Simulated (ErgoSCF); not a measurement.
# CO (carbon monoxide): B3LYP/6-31G(d) (spherical functions)

Aim: the energy of CO (carbon monoxide). 

Program for the calculation: ErgoSCF 3.8.

2 further runs of the same task are left out: 2 set aside as unsound or not needed.

**The experiment to reproduce.**

NIST CCCBDB quotes, for the gas: dipole moment 0.11 D.

How close the calculation comes is told below.

## Step 1: The system as given

The species is CO (2 atoms), meant as a singlet with charge 0. As SMILES, `[C-]#[O+]`. The shape is that of a PBE0-D4/def2-TZVP optimisation.

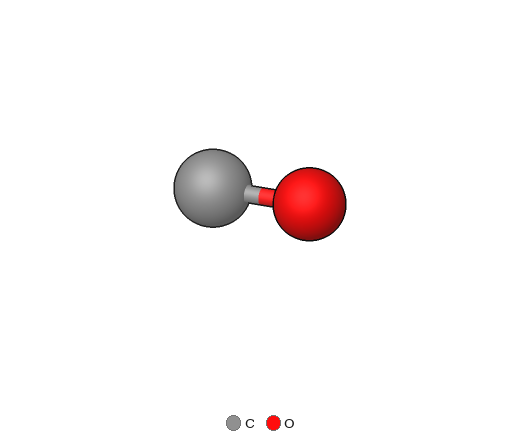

Viewed from a chosen angle; carbon grey, oxygen red.

## Step 2: A single-point energy at B3LYP/6-31G(d) (spherical functions)

Input file input.ego:

```
set_nthreads(1)
molecule_inline Angstrom
C      0.479900    -0.155100     0.247200
O     -0.479900     0.155100    -0.247200
EOF
basis = "6-31G*"
scf.output_mulliken_pop = 1
scf.use_diagonalization = 1
tmpdir = "."
XC.angint = 41
scf.max_number_of_iterations = 120
XC.radint = 1e-11
XC.sparse_mode = 0
run "B3LYP-G"
```

The basis set 6-31G* is read from a file made from the Basis Set Exchange's data (not shown).

Run with:

```bash
$ ergo input.ego
```

What it wrote:

```text
INMA ERGO version 3.8
INMA reading input from file input.ego
INMA C (charge=6.0) 0.906880 -0.293097 0.467140
INMA O (charge=8.0) -0.906880 0.293097 -0.467140
INMA  basis := 6-31G*
INMA Basis really set to 6-31G*
INMA  output_mulliken_pop := 1
INMA  use_diagonalization := 1
INMA  angint := 41
INMA  max_number_of_iterations := 120
INMA  radint := 1e-11
INMA  sparse_mode := 0
INMA running B3LYP-G
INDF      This is a DFT calculation of type: B3LYP-G
INDF Weighted mixed functional:
INDF               HF exchange:    0.20000
INDF                     VWN3I:    0.19000
INDF                       LYP:    0.81000
INDF                     Becke:    0.72000
INDF                    Slater:    0.80000
INMA Running B3LYP-G
INSC SCF_general constructor, number of basis functions: 28
INSC Min internuclear distance:      2.12279 a.u.  =      1.12333 Angstrom
INSC Max internuclear distance:      2.12279 a.u.  =      1.12333 Angstrom
INSC Euclidean norm of overlap matrix =          3.25234113348  (acc 1.49e-08)
INSC Euclidean norm of invCholFactor after truncation =          8.17883801127
INSC Beginning of SCF cycle 1
INDF Grid for charge 6: 43 radial points, 15626 total, r=19.252821
INDF Grid for charge 8: 43 radial points, 15470 total, r=15.752308
INDF Generating Turbo grid Radint = 1e-11 AngInt: [ 6 41 ]
INDF Grid pruned from 31096 to 30809 grid points.
INDF Electrons:  13.9999999  -8e-09: xc energy -6.341284 (serial)
INSC nuclearEnergy, energy_2el, energy = 22.611783, 45.211302, -52.142147
INSC Energy   1 =        -52.14214709989
INSC maxabs FDS-SDF is     5.37
INDE E_HOMO =         -0.73773909403
INDE E_LUMO =         -0.60149169262
INSC Beginning of SCF cycle 2
INDF Electrons:  13.9999994  -4e-08: xc energy -13.168428 (serial)
INSC nuclearEnergy, energy_2el, energy = 22.611783, 80.198934, -107.750988
INSC Energy   2 =       -107.75098776590
INSC maxabs FDS-SDF is      1.4
INSC using DIIS to get combined Fock matrix, number of iters used for DIIS:  2
INDE E_HOMO =          0.29413048477
INDE E_LUMO =          0.32041854356
INSC Beginning of SCF cycle 3
INDF Electrons:  13.9999997  -2e-08: xc energy -10.618887 (serial)
INSC nuclearEnergy, energy_2el, energy = 22.611783, 55.930126, -103.211026
INSC Energy   3 =       -103.21102551819  ( diff      4.539962247710491 )
INSC maxabs FDS-SDF is      1.6
INSC restarting DIIS because energy did not improve.
INSC mixing best Fock matrix so far with next one, stepLength =   0.400000
INDE E_HOMO =         -0.62312907445
INDE E_LUMO =         -0.32723594276
INSC Beginning of SCF cycle 4
INDF Electrons:  13.9999996  -3e-08: xc energy -11.874959 (serial)
INSC nuclearEnergy, energy_2el, energy = 22.611783, 67.853482, -112.842606
INSC Energy   4 =       -112.84260584202  ( diff     -5.091618076118749 )
INSC maxabs FDS-SDF is     0.53
INSC mixing best Fock matrix so far with next one, stepLength =   0.400000
INSC increased steplength by factor 1.1, stepLength =   0.440000
INDE E_HOMO =         -0.43314201412
INDE E_LUMO =         -0.09326984309
INSC Beginning of SCF cycle 5
INDF Electrons:  13.9999996  -3e-08: xc energy -11.422045 (serial)
INSC nuclearEnergy, energy_2el, energy = 22.611783, 63.989073, -113.200670
INSC Energy   5 =       -113.20066991456  ( diff     -0.358064072542788 )
INSC maxabs FDS-SDF is    0.215
INSC mixing best Fock matrix so far with next one, stepLength =   0.440000
INSC increased steplength by factor 1.1, stepLength =   0.484000
INDE E_HOMO =         -0.34119413952
INDE E_LUMO =         -0.01192566647
INSC Beginning of SCF cycle 6
INDF Electrons:  13.9999996  -3e-08: xc energy -11.367869 (serial)
INSC nuclearEnergy, energy_2el, energy = 22.611783, 63.634903, -113.286514
INSC Energy   6 =       -113.28651448742  ( diff     -0.085844572856729 )
INSC maxabs FDS-SDF is    0.126
INSC mixing best Fock matrix so far with next one, stepLength =   0.484000
INSC increased steplength by factor 1.1, stepLength =   0.532400
INDE E_HOMO =         -0.34773032429
INDE E_LUMO =          0.00088938106
INSC Beginning of SCF cycle 7
INDF Electrons:  13.9999996  -3e-08: xc energy -11.237791 (serial)
INSC nuclearEnergy, energy_2el, energy = 22.611783, 62.500992, -113.300569
INSC Energy   7 =       -113.30056860872  ( diff     -0.014054121302252 )
INSC maxabs FDS-SDF is   0.0675
INSC mixing best Fock matrix so far with next one, stepLength =   0.532400
INSC increased steplength by factor 1.1, stepLength =   0.585640
INDE E_HOMO =         -0.34747549851
INDE E_LUMO =         -0.00422435424
INSC Beginning of SCF cycle 8
INDF Electrons:  13.9999996  -3e-08: xc energy -11.276700 (serial)
INSC nuclearEnergy, energy_2el, energy = 22.611783, 62.888026, -113.303238
INSC Energy   8 =       -113.30323843482  ( diff     -0.002669826098497 )
INSC maxabs FDS-SDF is   0.0509
INSC using DIIS to get combined Fock matrix, number of iters used for DIIS:  1
INDE E_HOMO =         -0.37768336519
INDE E_LUMO =         -0.01340525274
INSC Beginning of SCF cycle 9
INDF Electrons:  13.9999996  -3e-08: xc energy -11.189295 (serial)
INSC nuclearEnergy, energy_2el, energy = 22.611783, 62.104194, -113.289105
INSC Energy   9 =       -113.28910540362  ( diff      0.014133031200117 )
INSC maxabs FDS-SDF is    0.126
INSC restarting DIIS because energy did not improve.
INSC mixing best Fock matrix so far with next one, stepLength =   0.585640
INDE E_HOMO =         -0.36566461293
INDE E_LUMO =         -0.00991318329
INSC Beginning of SCF cycle 10
INDF Electrons:  13.9999996  -3e-08: xc energy -11.224890 (serial)
INSC nuclearEnergy, energy_2el, energy = 22.611783, 62.424502, -113.303608
INSC Energy  10 =       -113.30360831309  ( diff     -0.000369878267236 )
INSC maxabs FDS-SDF is   0.0498
INSC mixing best Fock matrix so far with next one, stepLength =   0.585640
INSC increased steplength by factor 1.1, stepLength =   0.644204
INDE E_HOMO =         -0.36159056579
INDE E_LUMO =         -0.01325176461
INSC Beginning of SCF cycle 11
INDF Electrons:  13.9999996  -3e-08: xc energy -11.269711 (serial)
INSC nuclearEnergy, energy_2el, energy = 22.611783, 62.840433, -113.303952
INSC Energy  11 =       -113.30395203064  ( diff     -0.000343717551885 )
INSC maxabs FDS-SDF is   0.0458
INSC mixing best Fock matrix so far with next one, stepLength =   0.644204
INSC increased steplength by factor 1.1, stepLength =   0.708624
INDE E_HOMO =         -0.37273913642
INDE E_LUMO =         -0.01439958013
INSC Beginning of SCF cycle 12
INDF Electrons:  13.9999996  -3e-08: xc energy -11.222158 (serial)
INSC nuclearEnergy, energy_2el, energy = 22.611783, 62.405459, -113.303186
INSC Energy  12 =       -113.30318627169  ( diff      0.000765758948319 )
INSC maxabs FDS-SDF is   0.0537
INSC restarting DIIS because energy did not improve.
INSC changing stepLength from   0.708624 to   0.354312
INSC mixing best Fock matrix so far with next one, stepLength =   0.354312
INDE E_HOMO =         -0.36788085825
INDE E_LUMO =         -0.01398983384
INSC Beginning of SCF cycle 13
INDF Electrons:  13.9999996  -3e-08: xc energy -11.243456 (serial)
INSC nuclearEnergy, energy_2el, energy = 22.611783, 62.600717, -113.306357
INSC Energy  13 =       -113.30635690490  ( diff     -0.002404874254154 )
INSC maxabs FDS-SDF is  0.00769
INSC mixing best Fock matrix so far with next one, stepLength =   0.354312
INSC increased steplength by factor 1.1, stepLength =   0.389743
INDE E_HOMO =         -0.36786459182
INDE E_LUMO =         -0.01455089798
INSC Beginning of SCF cycle 14
INDF Electrons:  13.9999996  -3e-08: xc energy -11.247729 (serial)
INSC nuclearEnergy, energy_2el, energy = 22.611783, 62.640510, -113.306424
INSC Energy  14 =       -113.30642390947  ( diff     -0.000067004572003 )
INSC maxabs FDS-SDF is  0.00138
INSC mixing best Fock matrix so far with next one, stepLength =   0.389743
INSC increased steplength by factor 1.1, stepLength =   0.428718
INDE E_HOMO =         -0.36858786437
INDE E_LUMO =         -0.01491737460
INSC Beginning of SCF cycle 15
INDF Electrons:  13.9999996  -3e-08: xc energy -11.246859 (serial)
INSC nuclearEnergy, energy_2el, energy = 22.611783, 62.632903, -113.306426
INSC Energy  15 =       -113.30642624166  ( diff     -0.000002332190178 )
INSC maxabs FDS-SDF is 0.000486
INSC mixing best Fock matrix so far with next one, stepLength =   0.428718
INSC increased steplength by factor 1.1, stepLength =   0.471590
INDE E_HOMO =         -0.36890793900
INDE E_LUMO =         -0.01516272004
INSC Beginning of SCF cycle 16
INDF Electrons:  13.9999996  -3e-08: xc energy -11.247101 (serial)
INSC nuclearEnergy, energy_2el, energy = 22.611783, 62.635378, -113.306427
INSC Energy  16 =       -113.30642655110  ( diff     -0.000000309442385 )
INSC maxabs FDS-SDF is 0.000296
INSC mixing best Fock matrix so far with next one, stepLength =   0.471590
INSC increased steplength by factor 1.1, stepLength =   0.518748
INDE E_HOMO =         -0.36916135837
INDE E_LUMO =         -0.01531207656
INSC Beginning of SCF cycle 17
INDF Electrons:  13.9999996  -3e-08: xc energy -11.246958 (serial)
INSC nuclearEnergy, energy_2el, energy = 22.611783, 62.634229, -113.306427
INSC Energy  17 =       -113.30642663144  ( diff     -0.000000080336548 )
INSC maxabs FDS-SDF is 0.000148
INSC using DIIS to get combined Fock matrix, number of iters used for DIIS:  1
INDE E_HOMO =         -0.36938592154
INDE E_LUMO =         -0.01547763036
INSC Beginning of SCF cycle 18
INDF Electrons:  13.9999996  -3e-08: xc energy -11.247085 (serial)
INSC nuclearEnergy, energy_2el, energy = 22.611783, 62.635565, -113.306427
INSC Energy  18 =       -113.30642661189  ( diff      0.000000019541488 )
INSC maxabs FDS-SDF is 0.000217
INSC restarting DIIS because energy did not improve.
INSC mixing best Fock matrix so far with next one, stepLength =   0.518748
INDE E_HOMO =         -0.36927785498
INDE E_LUMO =         -0.01539795849
INSC Beginning of SCF cycle 19
INDF Electrons:  13.9999996  -3e-08: xc energy -11.247024 (serial)
INSC nuclearEnergy, energy_2el, energy = 22.611783, 62.634922, -113.306427
INSC Energy  19 =       -113.30642665467  ( diff     -0.000000023235941 )
INSC maxabs FDS-SDF is 7.62e-05
INSC mixing best Fock matrix so far with next one, stepLength =   0.518748
INSC increased steplength by factor 1.1, stepLength =   0.570623
INDE E_HOMO =         -0.36935045348
INDE E_LUMO =         -0.01543786083
INSC Beginning of SCF cycle 20
INDF Electrons:  13.9999996  -3e-08: xc energy -11.246963 (serial)
INSC nuclearEnergy, energy_2el, energy = 22.611783, 62.634409, -113.306427
INSC Energy  20 =       -113.30642666174  ( diff     -0.000000007066632 )
INSC maxabs FDS-SDF is 4.74e-05
INSC mixing best Fock matrix so far with next one, stepLength =   0.570623
INSC increased steplength by factor 1.1, stepLength =   0.627686
INDE E_HOMO =         -0.36937432996
INDE E_LUMO =         -0.01545893807
INSC Beginning of SCF cycle 21
INDF Electrons:  13.9999996  -3e-08: xc energy -11.247004 (serial)
INSC nuclearEnergy, energy_2el, energy = 22.611783, 62.634805, -113.306427
INSC Energy  21 =       -113.30642666350  ( diff     -0.000000001761691 )
INSC maxabs FDS-SDF is 4.35e-05
INSC mixing best Fock matrix so far with next one, stepLength =   0.627686
INSC increased steplength by factor 1.1, stepLength =   0.690454
INDE E_HOMO =         -0.36939741484
INDE E_LUMO =         -0.01546825772
INSC Beginning of SCF cycle 22
INDF Electrons:  13.9999996  -3e-08: xc energy -11.246960 (serial)
INSC nuclearEnergy, energy_2el, energy = 22.611783, 62.634411, -113.306427
INSC Energy  22 =       -113.30642666341  ( diff      0.000000000092541 )
INSC maxabs FDS-SDF is 4.63e-05
INSC restarting DIIS because energy did not improve.
INSC changing stepLength from   0.690454 to   0.345227
INSC mixing best Fock matrix so far with next one, stepLength =   0.345227
INDE E_HOMO =         -0.36938702672
INDE E_LUMO =         -0.01546406395
INSC Beginning of SCF cycle 23
INDF Electrons:  13.9999996  -3e-08: xc energy -11.246980 (serial)
INSC nuclearEnergy, energy_2el, energy = 22.611783, 62.634589, -113.306427
INSC Energy  23 =       -113.30642666576  ( diff     -0.000000002257764 )
INSC maxabs FDS-SDF is 9.51e-06
INSC mixing best Fock matrix so far with next one, stepLength =   0.345227
INSC increased steplength by factor 1.1, stepLength =   0.379750
INDE E_HOMO =         -0.36939169035
INDE E_LUMO =         -0.01546748411
INSC Beginning of SCF cycle 24
INDF Electrons:  13.9999996  -3e-08: xc energy -11.246982 (serial)
INSC nuclearEnergy, energy_2el, energy = 22.611783, 62.634619, -113.306427
INSC Energy  24 =       -113.30642666588  ( diff     -0.000000000119115 )
INSC maxabs FDS-SDF is 6.46e-06
INSC mixing best Fock matrix so far with next one, stepLength =   0.379750
INSC increased steplength by factor 1.1, stepLength =   0.417725
INDE E_HOMO =         -0.36939558018
INDE E_LUMO =         -0.01546989917
INSC Beginning of SCF cycle 25
INDF Electrons:  13.9999996  -3e-08: xc energy -11.246981 (serial)
INSC nuclearEnergy, energy_2el, energy = 22.611783, 62.634613, -113.306427
INSC Energy  25 =       -113.30642666592  ( diff     -0.000000000037858 )
INSC maxabs FDS-SDF is 3.96e-06
INSC mixing best Fock matrix so far with next one, stepLength =   0.417725
INSC increased steplength by factor 1.1, stepLength =   0.459497
INDE E_HOMO =         -0.36939810511
INDE E_LUMO =         -0.01547152405
INSC Beginning of SCF cycle 26
INDF Electrons:  13.9999996  -3e-08: xc energy -11.246981 (serial)
INSC nuclearEnergy, energy_2el, energy = 22.611783, 62.634615, -113.306427
INSC Energy  26 =       -113.30642666593  ( diff     -0.000000000015575 )
INSC maxabs FDS-SDF is 2.31e-06
INSC mixing best Fock matrix so far with next one, stepLength =   0.459497
INSC increased steplength by factor 1.1, stepLength =   0.505447
INDE E_HOMO =         -0.36939972987
INDE E_LUMO =         -0.01547254385
INSC Beginning of SCF cycle 27
INDF Electrons:  13.9999996  -3e-08: xc energy -11.246981 (serial)
INSC nuclearEnergy, energy_2el, energy = 22.611783, 62.634614, -113.306427
INSC Energy  27 =       -113.30642666594  ( diff     -0.000000000006054 )
INSC maxabs FDS-SDF is 1.24e-06
INSC using DIIS to get combined Fock matrix, number of iters used for DIIS:  1
INDE E_HOMO =         -0.36940157943
INDE E_LUMO =         -0.01547371520
INSC Beginning of SCF cycle 28
INDF Electrons:  13.9999996  -3e-08: xc energy -11.246981 (serial)
INSC nuclearEnergy, energy_2el, energy = 22.611783, 62.634614, -113.306427
INSC Energy  28 =       -113.30642666594  ( diff     -0.000000000002814 )
INSC maxabs FDS-SDF is 1.08e-07
RESC CONVERGED after  28 iterations.
RESC FINAL ENERGY:       -113.30642666594
TISC Main SCF loop took      2.88 usr cpu s       0.05 sys cpu s       2.94 wall s
INSC SCF: dipole_moment_x [atomic units] =      -0.03768891
INSC SCF: dipole_moment_y [atomic units] =       0.01218076
INSC SCF: dipole_moment_z [atomic units] =      -0.01941383
INSC Sum of Mulliken charges (electrons):      14.0000000
INSC Mulliken charge of atom 0 =       0.1452421
INSC Mulliken charge of atom 1 =      -0.1452421
INSC Sum of Mulliken atomic charges:       0.0000000
```

Run time: 3.3 s. Hardware: 1 thread of Arm Neoverse V2, shared host.

## Step 3: Summary of results

At B3LYP/6-31G* (spherical functions):

| quantity | value |
| --- | --- |
| total energy | -113.30643 Eh |
| dipole moment | 0.11 D |

What this shows: The measured dipole moment is 0.11 D (NIST CCCBDB); the computed value is within 0.01 D.
